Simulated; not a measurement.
# C₃H₅AlO: a spread of methods and bases, part 2 of 2

Gaussian basis; the settings change from run to run.

## Step 7: wB97X/def2-TZVPP

This run has density fitting with def2-universal-jkfit.

File in.yaml:

```yaml
crystal:
  periodic: [false, false, false]
  atoms:
    - {symbol: C, position_ang: [-0.860753, -1.988600, 1.580069]}
    - {symbol: C, position_ang: [-0.315505, -1.082880, 0.786656]}
    - {symbol: O, position_ang: [0.961860, -1.150488, 0.172572]}
    - {symbol: Al, position_ang: [0.203805, 0.334757, -0.283150]}
    - {symbol: C, position_ang: [0.520329, 1.908332, -1.352583]}
    - {symbol: H, position_ang: [-0.335575, -2.905725, 1.831950]}
    - {symbol: H, position_ang: [-1.847650, -1.825306, 1.992110]}
    - {symbol: H, position_ang: [-0.047939, 2.765693, -0.986315]}
    - {symbol: H, position_ang: [0.222539, 1.726354, -2.389000]}
    - {symbol: H, position_ang: [1.581989, 2.166864, -1.349408]}
basis:
  gaussian: {orbitals: def2-TZVPP, fitting: {mean_field: def2-universal-jkfit}}
hamiltonian: {xc: {name: wB97X}}
output: {forces: true}
```

On the command line:

```
$ dft run in.yaml --threads 2 --pin off --events-out ev --progress --plain --max-ram 4352MiB
```

Standard output:

```text
Functional definition: wB97X
  name "wB97X"
  cite "Chai & Head-Gordon, J. Chem. Phys. 128, 084106 (2008) doi:10.1063/1.2834918"
  cite "Becke, J. Chem. Phys. 107, 8554 (1997) doi:10.1063/1.475007"
  parameter omega = 0.3/bohr
  parameter cx = 0.157706
  parameter cx1 = 0.726479
  parameter cx2 = 1.04760
  parameter cx3 = -5.70635
  parameter cx4 = 13.2794
  parameter css1 = -4.33879
  parameter css2 = 18.2308
  parameter css3 = -31.7430
  parameter css4 = 17.2901
  parameter cos1 = 2.37031
  parameter cos2 = -11.3995
  parameter cos3 = 6.58405
  parameter cos4 = -3.78132
  # The coefficients of nought are those of the uniform gas.
  exchange = spin_sum(e_x_unif_sr(omega)*poly(b97_u_x, 1 - cx, cx1, cx2, cx3, cx4)) + cx*exact_x_sr(omega)
      + exact_x_lr(omega)
  correlation = spin_sum(e_c_pw_same_spin*poly(b97_u_same, 1, css1, css2, css3, css4))
      + integral(e_c_pw_opposite_spin*poly(b97_u_opposite, 1, cos1, cos2, cos3, cos4))
520 factors; integrals over basis functions are off by at most 9.6e-1 eV
520 factors; integrals over basis functions are off by at most 1.4e-5 eV
mean field evaluation 1: about -11828.3367 eV, gradient 6.2e1 eV
mean field evaluation 2: about -11828.3553 eV, gradient 6.7e1 eV
mean field evaluation 4: about -11836.2173 eV, gradient 2.5e0 eV
mean field evaluation 8: about -11836.2357 eV, gradient 1.0e-1 eV
mean field evaluation 16: about -11836.2357 eV, gradient 3.6e-5 eV
mean field -11836.23573046 eV, -434.9736402056 hartree, gradient 1.5e-5 eV, S^2 0.000000; 0 other end points of the search recorded, 0 dependent functions left out
the calculation of the forces begins
reference -11836.23569315 eV, -434.9736388344 hartree; 22, 22 occupied and 214, 214 virtual orbitals, 520 factors
Total energy: -11836.23569315 eV, -434.9736388344 hartree
Atom 0 at    -0.860753    -1.988600     1.580069 Å, force     0.052259    -0.011300    -0.022121 eV/Å
Atom 1 at    -0.315505    -1.082880     0.786656 Å, force    -0.146791     0.051474     0.047936 eV/Å
Atom 2 at     0.961860    -1.150488     0.172572 Å, force     0.017044     0.043231    -0.035315 eV/Å
Atom 3 at     0.203805     0.334757    -0.283150 Å, force     0.094169    -0.097263     0.008725 eV/Å
Atom 4 at     0.520329     1.908332    -1.352583 Å, force    -0.035157    -0.028125     0.026913 eV/Å
Atom 5 at    -0.335575    -2.905725     1.831950 Å, force    -0.018890     0.060424    -0.022562 eV/Å
Atom 6 at    -1.847650    -1.825306     1.992110 Å, force     0.045019     0.000877    -0.024676 eV/Å
Atom 7 at    -0.047939     2.765693    -0.986315 Å, force     0.044544    -0.037816    -0.038750 eV/Å
Atom 8 at     0.222539     1.726354    -2.389000 Å, force     0.025040     0.028066     0.065438 eV/Å
Atom 9 at     1.581989     2.166864    -1.349408 Å, force    -0.077236    -0.009568    -0.005588 eV/Å
Dipole moment:    -0.082415     0.799196    -0.412780 e Å
```

It took 6.5 s on 2 threads of Intel Xeon 6975P-C, shared host; peak memory 0.55 GiB.

Largest force 0.163 eV/Å, dipole 4.34 D.

## Step 8: RPBE/def2-SVPD

This run has a grid of angular degree 11, D3(BJ) dispersion.

Edit in.yaml of step 7 so:

```diff
@@ -14,4 +14,3 @@
 basis:
-  gaussian: {orbitals: def2-TZVPP, fitting: {mean_field: def2-universal-jkfit}}
-hamiltonian: {xc: {name: wB97X}}
-output: {forces: true}
+  gaussian: {orbitals: def2-SVPD, final_grid: {core_spheres: 5, valence_spheres: 4, degree: 11}}
+hamiltonian: {xc: {name: RPBE}, dispersion: d3bj}
```

The command is unchanged.

Standard output:

```text
Functional definition: RPBE
  name "RPBE"
  cite "Hammer, Hansen & Nørskov, Phys. Rev. B 59, 7413 (1999) doi:10.1103/PhysRevB.59.7413"
  cite "Perdew, Burke & Ernzerhof, Phys. Rev. Lett. 77, 3865 (1996) doi:10.1103/PhysRevLett.77.3865"
  parameter kappa = 0.804
  parameter beta = 0.06672455060314922
  exchange = rpbe_x(kappa = kappa, mu = beta*pi^2/3)
  correlation = pbe_c(beta = beta)
1241 factors; their error is unknown
mean field evaluation 1: about -11812.2044 eV, gradient 8.3e1 eV
mean field evaluation 2: about -11713.1657 eV, gradient 1.9e2 eV
mean field evaluation 4: about -11828.5669 eV, gradient 2.0e1 eV
mean field evaluation 8: about -11829.5333 eV, gradient 5.9e-1 eV
mean field evaluation 16: about -11829.4559 eV, gradient 1.1e-3 eV
mean field -11829.45594510 eV, -434.7244876892 hartree, gradient 2.3e-5 eV, S^2 0.000000; 0 other end points of the search recorded, 0 dependent functions left out
reference -11829.45600042 eV, -434.7244897222 hartree; 22, 22 occupied and 125, 125 virtual orbitals, 1241 factors
Total energy: -11830.53318104 eV, -434.7640753800 hartree
```

It took 1.1 s on 2 threads of Intel Xeon 6975P-C, shared host.

## Step 9: wB97X-V/cc-pVTZ

Options: charge +1, multiplicity 2.

Edit in.yaml of step 8 so:

```diff
@@ -14,3 +14,5 @@
 basis:
-  gaussian: {orbitals: def2-SVPD, final_grid: {core_spheres: 5, valence_spheres: 4, degree: 11}}
-hamiltonian: {xc: {name: RPBE}, dispersion: d3bj}
+  gaussian: {orbitals: cc-pVTZ}
+total_charge: 1
+magnetization: {spin_polarized: true, initial_magnetization: 1}
+hamiltonian: {xc: {name: wB97X-V}}
```

The command is unchanged.

Standard output:

```text
Functional definition: wB97X-V
  name "wB97X-V"
  cite "Mardirossian & Head-Gordon, Phys. Chem. Chem. Phys. 16, 9904 (2014) doi:10.1039/C3CP54374A"
  cite "Becke, J. Chem. Phys. 107, 8554 (1997) doi:10.1063/1.475007"
  cite "Vydrov & Van Voorhis, J. Chem. Phys. 133, 244103 (2010) doi:10.1063/1.3521275"
  parameter omega = 0.3/bohr
  parameter cx = 0.167
  parameter cx1 = 0.603
  parameter cx2 = 1.194
  parameter css0 = 0.556
  parameter css1 = -0.257
  parameter cos0 = 1.219
  parameter cos1 = -1.850
  parameter b = 6.0
  parameter c = 0.01
  exchange = spin_sum(e_x_unif_sr(omega)*poly(b97_u_x, 1 - cx, cx1, cx2)) + cx*exact_x_sr(omega) + exact_x_lr(omega)
  correlation = spin_sum(e_c_pw_same_spin*poly(b97_u_same, css0, css1))
      + integral(e_c_pw_opposite_spin*poly(b97_u_opposite, cos0, cos1)) + vv10(b, c)
1241 factors; their error is unknown
312 factors; integrals over basis functions are off by at most 1.1e-5 eV
mean field evaluation 1: about -11815.3810 eV, gradient 5.2e1 eV
mean field evaluation 2: about -11812.9457 eV, gradient 6.0e1 eV
mean field evaluation 4: about -11825.8697 eV, gradient 2.6e0 eV
mean field evaluation 8: about -11825.9638 eV, gradient 1.9e-1 eV
mean field evaluation 16: about -11825.9710 eV, gradient 3.7e-2 eV
mean field evaluation 32: about -11826.5993 eV, gradient 2.2e-5 eV
mean field -11826.59930112 eV, -434.6195079592 hartree, gradient 2.2e-5 eV, S^2 0.763788; 2 other end points of the search recorded, 0 dependent functions left out
reference -11826.59929898 eV, -434.6195078805 hartree; 22, 21 occupied and 202, 203 virtual orbitals, 1241 factors
Total energy: -11826.59929898 eV, -434.6195078805 hartree
```

Run time: 34 s. Hardware: 2 threads of Intel Xeon 6975P-C, shared host; peak memory 1.1 GiB.

⟨S²⟩ 0.764.

## Step 10: revPBE/cc-pVTZ-DK

This run has a grid of angular degree 23.

Edit in.yaml of step 9 so:

```diff
@@ -14,5 +14,4 @@
 basis:
-  gaussian: {orbitals: cc-pVTZ}
-total_charge: 1
-magnetization: {spin_polarized: true, initial_magnetization: 1}
-hamiltonian: {xc: {name: wB97X-V}}
+  gaussian: {orbitals: cc-pVTZ-DK, final_grid: {core_spheres: 8, valence_spheres: 7, degree: 23}}
+hamiltonian: {xc: {name: revPBE}}
+output: {forces: true}
```

Launched as before.

Standard output:

```text
Functional definition: revPBE
  name "revPBE"
  cite "Zhang & Yang, Phys. Rev. Lett. 80, 890 (1998) doi:10.1103/PhysRevLett.80.890"
  cite "Perdew, Burke & Ernzerhof, Phys. Rev. Lett. 77, 3865 (1996) doi:10.1103/PhysRevLett.77.3865"
  parameter kappa = 1.245
  parameter beta = 0.06672455060314922
  exchange = pbe_x(kappa = kappa, mu = beta*pi^2/3)
  correlation = pbe_c(beta = beta)
1232 factors; their error is unknown
mean field evaluation 1: about -11829.8224 eV, gradient 9.2e1 eV
mean field evaluation 2: about -11740.8865 eV, gradient 1.9e2 eV
mean field evaluation 4: about -11848.2015 eV, gradient 2.3e1 eV
mean field evaluation 8: about -11849.4364 eV, gradient 6.1e-1 eV
mean field evaluation 16: about -11849.4056 eV, gradient 5.5e-3 eV
mean field -11849.40562063 eV, -435.4576247425 hartree, gradient 4.5e-5 eV, S^2 0.000000; 0 other end points of the search recorded, 0 dependent functions left out
the calculation of the forces begins
reference -11849.40567225 eV, -435.4576266396 hartree; 22, 22 occupied and 202, 202 virtual orbitals, 1232 factors
Total energy: -11849.40567225 eV, -435.4576266396 hartree
Relativity: scalar
Atom 0 at    -0.860753    -1.988600     1.580069 Å, force    -0.272704    -0.356923     0.339656 eV/Å
Atom 1 at    -0.315505    -1.082880     0.786656 Å, force    -0.396099     0.255858     0.057779 eV/Å
Atom 2 at     0.961860    -1.150488     0.172572 Å, force     1.083528    -0.743091    -0.130827 eV/Å
Atom 3 at     0.203805     0.334757    -0.283150 Å, force    -0.389441     0.734895    -0.219345 eV/Å
Atom 4 at     0.520329     1.908332    -1.352583 Å, force     0.052419     0.107095    -0.073107 eV/Å
Atom 5 at    -0.335575    -2.905725     1.831950 Å, force     0.103726    -0.228916     0.079308 eV/Å
Atom 6 at    -1.847650    -1.825306     1.992110 Å, force    -0.230062     0.010514     0.110051 eV/Å
Atom 7 at    -0.047939     2.765693    -0.986315 Å, force    -0.118590     0.178228     0.074976 eV/Å
Atom 8 at     0.222539     1.726354    -2.389000 Å, force    -0.064102    -0.031159    -0.223287 eV/Å
Atom 9 at     1.581989     2.166864    -1.349408 Å, force     0.231324     0.073499    -0.015204 eV/Å
Dipole moment:    -0.025519     0.723381    -0.398863 e Å
```

Run time: 2 s. Hardware: 2 threads of Intel Xeon 6975P-C, shared host.

Largest force 1.320 eV/Å, dipole 3.97 D.

## Step 11: All runs side by side

| level | charge | multiplicity | geometry | functions | energy (eV) | time |
| --- | --- | --- | --- | --- | --- | --- |
| revPBE/def2-TZVPP | 0 | 1 | shaken | 236 | -11835.193 | 1.8 s |
| r2SCANh/6-31++G** | 0 | 1 | shaken | 129 | -11831.180 | 2.4 s |
| B3LYP/def2-SVP | 0 | 1 | relaxed | 99 | -11830.260 | 1.1 s |
| PBE-QIDH/def2-TZVPD | 0 | 1 | shaken | 239 | -11824.979 | 8.5 s |
| r2SCAN0/def2-TZVPD | 0 | 1 | relaxed | 239 | -11833.340 | 21 s |
| wB97X/def2-TZVPP | 0 | 1 | relaxed | 236 | -11836.236 | 6.5 s |
| RPBE/def2-SVPD | 0 | 1 | relaxed | 147 | -11830.533 | 1.1 s |
| wB97X-V/cc-pVTZ | 1 | 2 | relaxed | 224 | -11826.599 | 34 s |
| revPBE/cc-pVTZ-DK | 0 | 1 | relaxed | 224 | -11849.406 | 2 s |

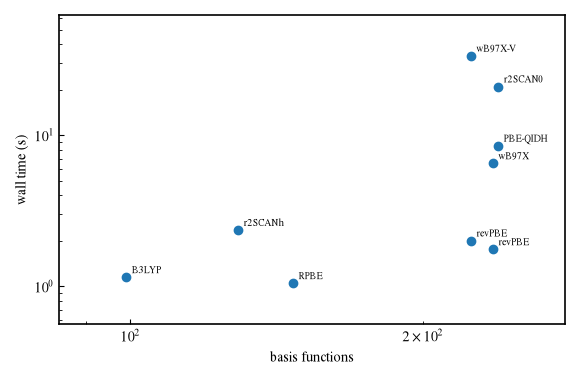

Wall time against the number of basis functions (shared host).

## Step 12: Results

The summary covers parts 1 to 2.

| quantity | value |
| --- | --- |
| runs | 9 |
| quickest | RPBE/def2-SVPD, 1.1 s |
| slowest | wB97X-V/cc-pVTZ, 34 s |
| spread of total energies, same state and geometry | 19.1 eV |
| dipole, same state and geometry | 3.97 to 4.34 D |

**Reading.** wB97X-V/cc-pVTZ took 32 times as long as RPBE/def2-SVPD. The jobs differ in tasks and options as well as level. Total energies at one charge and spin differ by 19 eV between levels, so only differences within one level mean anything. Some of these runs are scalar-relativistic and others not, which shifts the totals of all-electron atoms past neon by eV; core potentials, where a basis has them, take the core out of the total altogether. At the PBE0-D4/def2-TZVP geometry and in the same state, runs without warnings or point charges leave forces up to 1.32 eV/Å (revPBE/cc-pVTZ-DK), against 3.2 eV/Å where the atoms were moved.
